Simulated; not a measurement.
# Mg (P6/mmm, 1 atom in the cell): a soft mode frozen in, part 2 of 2

Which phase does Mg (P6/mmm, 1 atom in the cell) fall into along its unstable mode, and how much energy does it gain?

DFT PBEsol, scalar-relativistic, plane waves, PAW.

So far, highest frequency on the path or at a solved wavevector (cm⁻¹): step 2 (the dispersion) 258. Also lowest frequency on the path (cm⁻¹): step 2 -128.

This is not the structure that Mg takes at ambient pressure and room temperature (hexagonal, No. 194); it is a model or a phase of other conditions.

## 6. Relaxation from the frozen mode

Starting from the lowest point found, all atoms and the cell are let go, so that strain and other modes of the same symmetry can join in.

input.yaml reads:

```yaml
crystal:
  lattice:
    - [3.0755538064, 0.0, 0.0]
    - [1.5377769032, 2.6635077271, 0.0]
    - [0.0, 0.0, 6.1250487076]
  atoms:
    - { symbol: Mg, position: [0.2252668516, -0.1126334258, 0.0] }
    - { symbol: Mg, position: [-0.2252668516, 0.1126334258, 0.5] }
kpoints:
  mp_grid: { grid: [15, 15, 6] }
hamiltonian:
  xc: pbesol
scf:
  occupations: { method: methfessel_paxton, width: 0.15 }
output:
  forces: true
  stress: true
  eigenvalues: true
relax:
  adjacent_minimum: "off"
  f_tol: 0.002
  max_steps: 120
  cell: { stress_tol: 0.03 }
```

Run with:

```console
> dft run input.yaml --threads 4 --pin off --max-ram 7168MiB --backend cpu --events-out ev --progress --plain --runs-dir out
```

Numbers of over 12 decimals in the logs are rounded to 6 here.

The program printed:

```text
[...]
Crystal: 2 atoms, lattice volume = 50.175 Å³
Basis set: ecut = 420 eV, 1005 PW (Γ), exchange–correlation on 48×48×90 points (8 copies of the dense FFT grid, shifted against one another)
Bands: 14, of which v1, the nominal top of the filled ones, is band 10 counted from 1 (9 counted from 0)
Symmetry: 8 space group operations
[...]
k-points: 256 of 1350
[...]
SCF iter   1: F=—  HF=-3823.865791 eV  |F-HF|=—  |Δ(HF+E_count)|=         —  Δρ=1.79e-3  dr2=9.94e-4  ethr=1.77e-3  ⟨swp⟩=5.0  Hψ=17694  notcnv=0
[...]
SCF iter   5: F=-3823.864430 eV  HF=-3823.864430 eV  |F-HF|=2.33e-8  |Δ(HF+E_count)|=   4.02e-7  S|Δr|=    0.00e0  Δρ=9.68e-6  dr2=3.08e-8  ethr=5.00e-10  ⟨swp⟩=5.6  Hψ=15909  notcnv=0
SCF 1 converged in 5 iterations: F = -3823.864430 eV  dr2 = 3.08e-8
[...]
relax step   1: F+E_penalty+E_count = -3823.86442983 eV  Δ(F+E_penalty+E_count) = +0.000e0 eV  max|allowed force component| = 1.635e-1 eV/Å  Δτ_max = 0.0000 Å  P = -1.323 GPa  Ω = 50.175 Å³  (5 SCF iters, dr2 threshold 1.00e-7 eV, accepted)
Crystal: 2 atoms, lattice volume = 48.260 Å³
Basis set: ecut = 420 eV, 931 PW (Γ), exchange–correlation on 48×48×90 points (8 copies of the dense FFT grid, shifted against one another)
[...]
iter 1 solved again at ethr=3.96e-5 eV; its pass at ethr=3.10e-3 eV (dr2=7.91e-3 eV) is discarded
[...]
SCF iter   5: F=-3823.983873 eV  HF=-3823.983873 eV  |F-HF|=8.00e-9  |Δ(HF+E_count)|=   1.26e-7  S|Δr|=    0.00e0  Δρ=9.89e-6  dr2=4.12e-8  ethr=1.00e-9  ⟨swp⟩=5.5  Hψ=18403  notcnv=0
SCF 2 converged in 5 iterations: F = -3823.983873 eV  dr2 = 4.12e-8
relax step   2: F+E_penalty+E_count = -3823.98387347 eV  Δ(F+E_penalty+E_count) = -1.194e-1 eV  max|allowed force component| = 1.029e-1 eV/Å  Δτ_max = 0.1466 Å  P = -1.196 GPa  Ω = 48.260 Å³  energy of the carried Pulay correction = +2.556e-5 eV  (5 SCF iters, dr2 threshold 2.00e-7 eV, accepted)
Crystal: 2 atoms, lattice volume = 45.957 Å³
Basis set: ecut = 420 eV, 899 PW (Γ), exchange–correlation on 48×48×90 points (8 copies of the dense FFT grid, shifted against one another)
[...]
SCF iter   5: F=-3824.053476 eV  HF=-3824.053476 eV  |F-HF|=2.81e-8  |Δ(HF+E_count)|=   1.06e-7  S|Δr|=    0.00e0  Δρ=1.31e-5  dr2=4.41e-8  ethr=1.00e-9  ⟨swp⟩=5.3  Hψ=17809  notcnv=0
SCF 3 converged in 5 iterations: F = -3824.053476 eV  dr2 = 4.41e-8
relax step   3: F+E_penalty+E_count = -3824.05347574 eV  Δ(F+E_penalty+E_count) = -6.960e-2 eV  max|allowed force component| = 6.266e-2 eV/Å  Δτ_max = 0.0727 Å  P = -0.257 GPa  Ω = 45.957 Å³  energy of the carried Pulay correction = +5.767e-5 eV  (5 SCF iters, dr2 threshold 2.00e-7 eV, accepted)
[...]
relax step   4: F+E_penalty+E_count = -3824.10151039 eV  Δ(F+E_penalty+E_count) = -4.803e-2 eV  max|allowed force component| = 1.296e-2 eV/Å  Δτ_max = 0.0524 Å  P = -0.021 GPa  Ω = 45.000 Å³  energy of the carried Pulay correction = +7.146e-5 eV  (5 SCF iters, dr2 threshold 2.00e-7 eV, accepted)
[...]
relax step   5: F+E_penalty+E_count = -3824.10369561 eV  Δ(F+E_penalty+E_count) = -2.185e-3 eV  max|allowed force component| = 1.665e-3 eV/Å  Δτ_max = 0.0149 Å  P = +0.089 GPa  Ω = 44.868 Å³  energy of the carried Pulay correction = +7.339e-5 eV  (4 SCF iters, dr2 threshold 2.00e-7 eV, accepted)
[...]
relax step   6: F+E_penalty+E_count = -3824.10476061 eV  Δ(F+E_penalty+E_count) = -1.065e-3 eV  max|allowed force component| = 2.217e-4 eV/Å  Δτ_max = 0.0004 Å  P = +0.030 GPa  Ω = 44.928 Å³  energy of the carried Pulay correction = +7.250e-5 eV  (3 SCF iters, dr2 threshold 2.00e-7 eV, accepted)
[...]
relax step   7: F+E_penalty+E_count = -3824.10485491 eV  Δ(F+E_penalty+E_count) = -9.429e-5 eV  max|allowed force component| = 1.047e-3 eV/Å  Δτ_max = 0.0019 Å  P = +0.004 GPa  Ω = 44.952 Å³  energy of the carried Pulay correction = +7.216e-5 eV  (3 SCF iters, dr2 threshold 1.37e-7 eV, accepted)
[...]
relax step   8: F+E_penalty+E_count = -3824.10495584 eV  Δ(F+E_penalty+E_count) = -1.009e-4 eV  max|allowed force component| = 2.339e-5 eV/Å  Δτ_max = 0.0007 Å  P = -0.000 GPa  Ω = 44.959 Å³  energy of the carried Pulay correction = +7.205e-5 eV  (3 SCF iters, dr2 threshold 7.37e-8 eV, accepted)
Basis set: ecut = 420 eV, 881 PW (Γ), exchange–correlation on 48×48×72 points (8 copies of the dense FFT grid, shifted against one another)
[...]
SCF iter   4: F=-3824.104874 eV  HF=-3824.104874 eV  |F-HF|=5.46e-12  |Δ(HF+E_count)|=   6.75e-9  S|Δr|=    0.00e0  Δρ=1.23e-7  dr2=2.01e-12  ethr=1.00e-12  ⟨swp⟩=4.0  Hψ=16530  notcnv=0
SCF 9 converged in 4 iterations: F = -3824.104874 eV  dr2 = 2.01e-12
relax step   9: F+E_penalty+E_count = -3824.10487423 eV  Δ(F+E_penalty+E_count) = +8.161e-5 eV  max|allowed force component| = 2.107e-5 eV/Å  Δτ_max = 0.0000 Å  P = +0.001 GPa  Ω = 44.959 Å³  stress off target by 5.04e-3 GPa  SCF on the basis re-selected at this cell (its energy is not comparable with the rows above)  (4 SCF iters)
basis re-selected at this cell: Δ(F+E_penalty+E_count) = +8.161e-5 eV, ΔP = +0.001 GPa vs the last step (what re-selecting the basis moved, of the pressure what is left beyond the Pulay correction that the steps carried, after the strain that the cell walked since its last selection, with what the two solves' SCF thresholds leave and, on support functions, any second-order correction that the steps lacked; it is no measure of the basis error at this ecutwfc). The dense FFT grid was sized anew with the basis: this SCF ran on 24×24×36 points, the steps before it on 24×24×45, so part of this shift can come from that change (see relax.cell in the input reference). [rest of the remark cut]
SCF converged after 4 iterations
[...]
Free energy (F): -3824.104874 eV
[...]
Internal energy: -3824.104034 eV  (E = F + TS)
E sigma→0 (E₀):  -3824.104664 eV
Entropy (-TS):   -0.000840 eV (-0.420 meV/atom)
Fermi energy:    5.735665 eV
[...]
--- Forces (eV/Å), atoms counted from 1 ---
  atom   1  Mg     0.00002107    -0.00001216    -0.00000000
  atom   2  Mg    -0.00002107     0.00001216     0.00000000
  max |Σ_I F_I| component: 6.94e-18 eV/Å
--- Stress (GPa, compression-positive) ---
       -0.001291       0.003654       0.000000
        0.003654       0.002928       0.000000
        0.000000       0.000000       0.000442
  P = ⅓ Tr σ = 0.0007 GPa (0.007 kbar)
--- Band table (eV; the first three rows and the last of 256) ---
  k-point 0: bands = [... 6 lower, -36.7647, -36.7647, -1.2398, 4.0663, 4.5429, 16.8304, 16.8398, 16.9833]
  k-point 1: bands = [... 6 lower, -36.7651, -36.7651, -1.0815, 2.6280, 6.2531, 16.2243, 16.9531, 16.9624]
  k-point 2: bands = [... 6 lower, -36.7660, -36.7660, -0.6084, 1.2574, 8.4390, 13.5252, 17.2891, 17.2982]
  k-point 255: bands = [... 6 lower, -36.7736, -36.7736, 4.7183, 4.7183, 5.4009, 5.4009, 12.4031, 12.4031]
--- Relaxed structure (8 steps of the walk, 8 accepted, 1 SCFs on fresh bases) ---
  F+E_penalty+E_count = -3824.10487423 eV   max|allowed force component| = 2.107e-5 eV/Å   (the final SCF, on the basis selected at the relaxed cell)
  cell:  # Å, volume = 44.9595 Å³
    - [3.174587, -0.000565732, -2.161509372102031e-17]
    - [1.586803, 2.748424, -1.083474392192226e-17]
    - [-4.3047044595390697e-17, 0, 5.152356]
  atoms:
    - { symbol: Mg, position: [0.333242, -0.166621, 2.257243278147184e-18] }
    - { symbol: Mg, position: [-0.333242, 0.166621, 0.500000] }
```

The job ended after 16 s (4 threads of Arm Neoverse V2, shared host; peak memory 0.45 GiB).

The steps of the relaxation:

| step | energy less that of the first step (eV) | largest force component (eV/Å) | pressure (GPa) | volume (Å³) |
| --- | --- | --- | --- | --- |
| 1 | 0.0000 | 0.1635 | -1.32 | 50.17 |
| 2 | -0.1194 | 0.1029 | -1.20 | 48.26 |
| 3 | -0.1890 | 0.0627 | -0.26 | 45.96 |
| 4 | -0.2371 | 0.0130 | -0.02 | 45.00 |
| 5 | -0.2393 | 0.0017 | 0.09 | 44.87 |
| 6 | -0.2403 | 0.0002 | 0.03 | 44.93 |
| 7 | -0.2404 | 0.0010 | 0.00 | 44.95 |
| 8 | -0.2405 | 0.0000 | 0.00 | 44.96 |
| 9* | -0.2404 | 0.0000 | 0.00 | 44.96 |

Relaxation steps marked * repeat the geometry before them on a plane-wave basis chosen anew for their cell, so energy and pressure can jump there.

The run keeps the 8 symmetry operations that it works with, so distortions that break them were not tested.

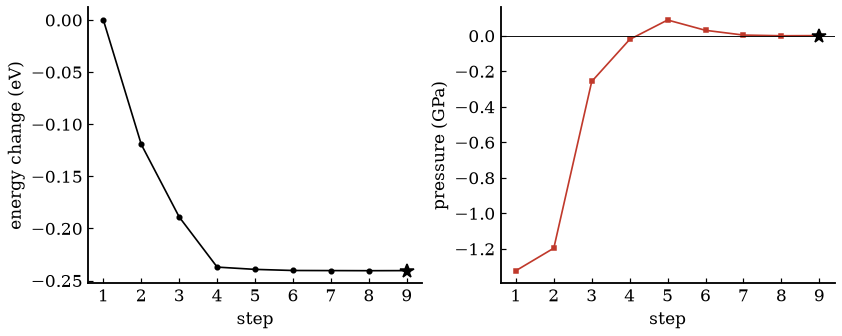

Energy and pressure along the relaxation. Stars mark steps on a basis chosen anew.

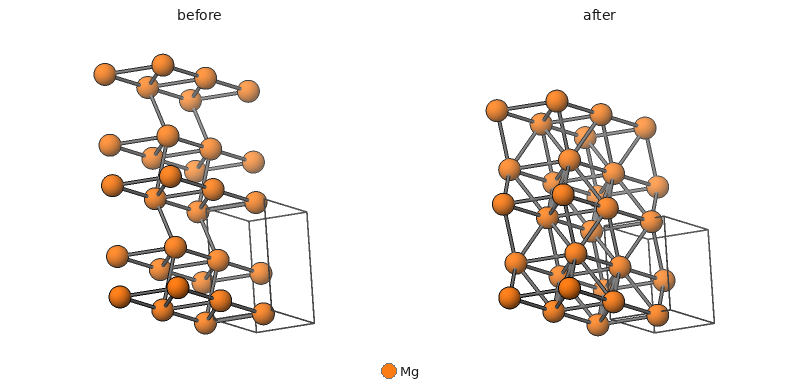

The structure before and after the relaxation, drawn at the same scale.

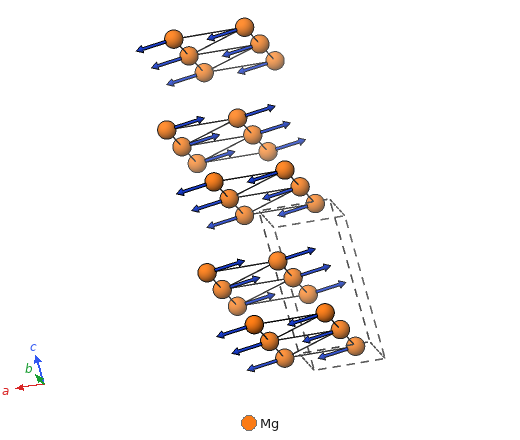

Displacements in the relaxation, exaggerated, measured against the changing cell; the longest in the cell stands for 0.30 Å. 2×3×2 cells are drawn. Some periodic images of atoms are drawn too.

| cell as run | before | after | change |
| --- | --- | --- | --- |
| a (Å) | 3.076 | 3.175 | +3.2 % |
| b (Å) | 3.076 | 3.174 | +3.2 % |
| c (Å) | 6.125 | 5.152 | -15.9 % |
| γ (°) | 60.00 | 60.01 | +0.0 % |
| volume (Å³/atom) | 25.09 | 22.48 | -10.4 % |

The atoms that moved most (Å, as changes of fractional coordinates times the final cell):

| atom | dx | dy | dz | length |
| --- | --- | --- | --- | --- |
| Mg1 | 0.257 | -0.148 | 0.000 | 0.297 |
| Mg2 | -0.257 | 0.148 | 0.000 | 0.297 |

Final coordinates:

```
Mg
1.0
     3.17459   -0.00057    0.00000
     1.58680    2.74842    0.00000
     0.00000    0.00000    5.15236
Mg
2
Direct
  0.33324 0.83338 0.00000
  0.66676 0.16662 0.50000
```

This step gave:

```
pressure        : 6.93e-4 GPa
volume per atom : 22.48 Å³
```

The distorted start has space group Cmcm; the relaxation ends in P6_3/mmc.

## 7. The new phase in its own primitive cell

The relaxed structure is symmetrised, reduced to its primitive cell and relaxed tightly, as its phonons need.

input.yaml, the sections that differ from step 6:

```yaml
crystal:
  lattice:
    - [3.1745866925, 0.0, 0.0]
    - [-1.5872933463, 2.7492727222, 0.0]
    - [0.0, 0.0, 5.152355517]
  atoms:
    - { symbol: Mg, position: [0.6666666667, 0.3333333333, 0.25] }
    - { symbol: Mg, position: [0.3333333333, 0.6666666667, 0.75] }
kpoints:
  mp_grid: { grid: [15, 15, 8] }
relax:
  adjacent_minimum: "off"
  f_tol: 0.001
  max_steps: 60
  cell: { stress_tol: 0.01 }
# hamiltonian, scf, output: as in step 6
```

The program printed:

```text
[...]
Crystal: 2 atoms, lattice volume = 44.969 Å³
Basis set: ecut = 420 eV, 881 PW (Γ), exchange–correlation on 48×48×72 points (8 copies of the dense FFT grid, shifted against one another)
Bands: 14, of which v1, the nominal top of the filled ones, is band 10 counted from 1 (9 counted from 0)
Symmetry: 24 space group operations
[...]
k-points: 135 of 1800
[...]
k-point 134: bands = [... 6 lower, -36.7816, -36.7816, 5.9361, 5.9361, 6.4162, 6.4162, 7.3210, 7.3210]
--- Relaxed structure (4 steps of the walk, 4 accepted, 1 SCFs on fresh bases) ---
[...]
cell:  # Å, volume = 45.0032 Å³
    - [3.190055, 2.9008275590583093e-11, 0.0]
    - [-1.595027, 2.762668, 0.0]
    - [0.0, 0.0, 5.106423]
  atoms:
    - { symbol: Mg, position: [0.666667, 0.333333, 0.250000] }
    - { symbol: Mg, position: [0.333333, 0.666667, 0.750000] }
[key lines of the parts left out:]
SCF converged after 5 iterations
Free energy (F): -3824.102155 eV
Fermi energy:    5.768857 eV
P = ⅓ Tr σ = -0.0067 GPa (-0.067 kbar)
```

It took 3.7 s on 4 threads; peak memory 0.37 GiB.

Step by step:

| step | energy less that of the first step (eV) | largest force component (eV/Å) | pressure (GPa) | volume (Å³) |
| --- | --- | --- | --- | --- |
| 1 | 0.0000 | 0.0000 | 0.02 | 44.97 |
| 2 | -0.0008 | 0.0000 | 0.00 | 44.99 |
| 3 | -0.0010 | 0.0000 | 0.01 | 44.98 |
| 4 | -0.0010 | 0.0000 | -0.01 | 45.00 |
| 5* | -0.0010 | 0.0000 | -0.01 | 45.00 |

Relaxation steps marked * repeat the geometry before them on a plane-wave basis chosen anew for their cell, so energy and pressure can jump there.

Forces are held to the 24 operations that the run works with; a distortion that breaks them can't arise in this run.

| conventional cell, symmetrised | before | after | change |
| --- | --- | --- | --- |
| a (Å) | 3.175 | 3.190 | +0.5 % |
| b (Å) | 3.175 | 3.190 | +0.5 % |
| c (Å) | 5.152 | 5.106 | -0.9 % |
| volume (Å³/atom) | 22.48 | 22.50 | +0.1 % |

Final coordinates:

```cif
data_structure
_symmetry_space_group_name_H-M 'P 1'
_symmetry_Int_Tables_number 1
_cell_length_a 3.1901
_cell_length_b 3.1901
_cell_length_c 5.1064
_cell_angle_alpha 90.000
_cell_angle_beta 90.000
_cell_angle_gamma 120.000
_cell_volume 45.00
loop_
_atom_site_label
_atom_site_type_symbol
_atom_site_fract_x
_atom_site_fract_y
_atom_site_fract_z
_atom_site_occupancy
Mg1 Mg 0.66667 0.33333 0.25000 1
Mg2 Mg 0.33333 0.66667 0.75000 1
```

Numbers from this step:

```yaml
pressure: -0.006747 GPa
volume_per_atom: 22.50 Å³
```

The forces vanish by symmetry and the pressure is -0.007 GPa, within the tolerances set. The cell now holds 22.50 Å³/atom.

## 8. Modes of the new phase, k-mesh 15×15×8

A relaxed structure may still be a saddle point, so its zone-centre modes are computed. No field response is asked, since the mesh shows no gap.

input.yaml, the sections that differ from step 7:

```yaml
crystal:
  lattice:
    - [3.1900547496, 0.0, 0.0]
    - [-1.5950273748, 2.7626684526, 0.0]
    - [0.0, 0.0, 5.1064226482]
  atoms:
    - { symbol: Mg, position: [0.6666666667, 0.3333333333, 0.25] }
    - { symbol: Mg, position: [0.3333333333, 0.6666666667, 0.75] }
output:
  eigenvalues: true
phonons:
  method: dfpt
# kpoints, hamiltonian, scf: as in step 7
# relax: removed
```

The program printed:

```text
zone centre: on kpoints.mp_grid the ground state, and the responses unless they are solved on pairs of k-points, stand on 320 of the mesh's 1800 k-points, reduced under 4 symmetry operations, with k and −k counted as one. Each operation leaves every solved displacement unchanged or reverses it
[...]
Crystal: 2 atoms, lattice volume = 45.003 Å³
Basis set: ecut = 420 eV, 881 PW (Γ), exchange–correlation on 48×48×72 points (8 copies of the dense FFT grid, shifted against one another)
Bands: 14, of which v1, the nominal top of the filled ones, is band 10 counted from 1 (9 counted from 0)
Symmetry: 24 space group operations
k-points: 320 of 1800 (irreducible under 4 space group operations, time reversal used)
[...]
SCF iter   1: F=—  HF=-3824.103530 eV  |F-HF|=—  |Δ(HF+E_count)|=         —  Δρ=2.07e-3  dr2=1.05e-3  ethr=1.77e-3  ⟨swp⟩=5.0  Hψ=21961  notcnv=0
[...]
SCF iter   7: F=-3824.102155 eV  HF=-3824.102155 eV  |F-HF|=9.09e-13  |Δ(HF+E_count)|=  3.64e-12  S|Δr|=    0.00e0  Δρ=6.64e-8  dr2=8.74e-13  ethr=1.00e-12  ⟨swp⟩=5.1  Hψ=16252  notcnv=0
SCF 1 converged in 7 iterations: F = -3824.102155 eV  dr2 = 8.74e-13
[...]
DFPT response loops at Γ: preconditioner auto → Kerker (q_TF=auto, 2.383 Å⁻¹) (partly filled bands, converged f_vac=0.000); β = 1.00, the filter's whole step (`scf.mixing.beta` (0.50) is not read by the response loops under this deck's `scf.mixing.preconditioner`; to damp them name `kerker` or `kerker_dos`, under which they read `scf.mixing.beta`, and type it under 1.00, their step now; both keys bind the ground state too); Broyden in place of MSR1
SCF converged after 7 iterations
[...]
Free energy (F): -3824.102155 eV
[...]
Internal energy: -3824.101148 eV  (E = F + TS)
E sigma→0 (E₀):  -3824.101903 eV
Entropy (-TS):   -0.001007 eV (-0.504 meV/atom)
Fermi energy:    5.768857 eV
[...]
--- Band table (eV; the first three rows and the last of 320) ---
  k-point 0: bands = [... 6 lower, -36.7747, -36.7747, -1.2438, 4.1344, 4.6643, 16.6726, 16.6726, 16.7890]
  k-point 1: bands = [... 6 lower, -36.7750, -36.7750, -1.1531, 3.0803, 5.8737, 16.7441, 16.7441, 16.8497]
  k-point 2: bands = [... 6 lower, -36.7756, -36.7756, -0.8816, 1.9591, 7.4607, 15.1447, 16.9505, 16.9505]
  k-point 319: bands = [... 6 lower, -36.7820, -36.7820, 3.3360, 3.3360, 8.2277, 8.2277, 9.7072, 9.7072]
--- Phonons (Γ-DFPT): 2 representative perturbations + reference, on 320 of 1800 k-points (Σ response iterations 6) ---
  k mesh reduced under 4 symmetry operations, with k and −k counted as one. Each operation leaves every solved displacement unchanged or reverses it
  ASR residual: 6.494e-5 → 0.000e0 eV/Å²; symmetrization residual: 6.914e-13 eV/Å²
  ASR residual per site (eV/Å²): 6.49e-5 6.49e-5
  Γ frequencies (cm⁻¹): 0.00 0.00 0.00 130.62 130.62 256.51
  non-analytic LO–TO correction: not included (Born effective charges unavailable; polar crystals: no LO–TO splitting at Γ)
```

Wall time 8.2 s (4 threads); peak memory 0.7 GiB; 31 s of CPU time.

Numbers from this step:

```yaml
sum_rule_residual_before_enforcement: 6.49e-5 eV/Å²
point_group: 6/mmm
highest_optical_mode_at_the_zone_centre_no_lo_to_term: 256.5 cm⁻¹
lowest_optical_zone_centre_mode: 130.6 cm⁻¹
```

Patterns of degenerate modes are one choice out of their space. Modes at Γ:

| mode | frequency (cm⁻¹) | symmetry |
| --- | --- | --- |
| 1 | 0.0 | acoustic |
| 2 | 0.0 | acoustic |
| 3 | 0.0 | acoustic |
| 4 | 130.6 | E2g |
| 5 | 130.6 | E2g |
| 6 | 256.5 | B1g |

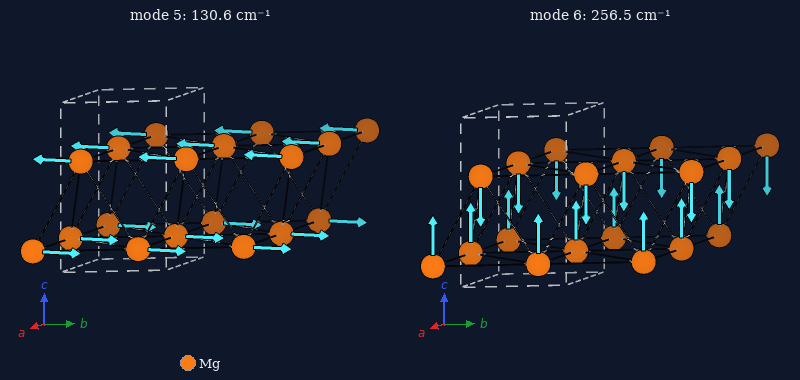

Displacement patterns of modes 5 and 6 at Γ; arrows are exaggerated. 3×3×1 cells are drawn.

Before it was imposed, the acoustic sum rule was missed by 6.5e-5 eV/Å². Small misses are needed for a sound result but don't prove that mesh and cutoff are converged. The lowest optical mode is real, 131 cm⁻¹.

## 9. Results

```
unstable mode of the parent                                                      : q = (0, 0, -0.5), 111i cm⁻¹
depth at the lowest point sampled                                                : 116 meV/atom
largest atomic shift at that point                                               : 0.6 Å
space group reached (within 0.01 Å)                                              : P6_3/mmc
energy gained over the parent (first relaxation, on the mesh of the frozen mode) : 236 meV/atom
volume per atom, phase reached                                                   : 22.5 Å³
lowest optical zone-centre mode, phase reached                                   : 131 cm⁻¹
highest optical mode at the zone centre (no LO-TO term), phase reached           : 257 cm⁻¹
```

In words: Along this mode the structure falls into P6_3/mmc, 236 meV/atom below the parent. At the parent's cell the well is 115.8 meV/atom deep on the steps tried, with its lowest point at a shift of 0.6 Å. That is the last step tried, so the steps alone don't bracket the bottom of the well. Relaxing atoms and cell changes the gain by +120.25 meV/atom against the lowest step (energies at zero smearing). The new phase has no imaginary mode at the zone centre of its cell; other wavevectors were not checked. Of the 3 patterns followed to their end from this parent, this one reaches the lowest energy. Each path keeps the symmetry of its pattern, so a lower phase may lie along a pattern not tried. With no gap, or one that is small against the smearing, the frequencies hang on the k mesh and the smearing, most of all near Kohn anomalies. A phonon run warned that its eigensolver left some bands unconverged in a pass.

[Logs are printed without paths, hosts, clocks, repeated set-up lines and the standing remarks that a program may print on its own settings, such as how far it seeks lower states.]

[Hosts, paths, dates, database ids (printed as entryN), source tags and the programs' standing remarks are cut or masked in the printed files.]
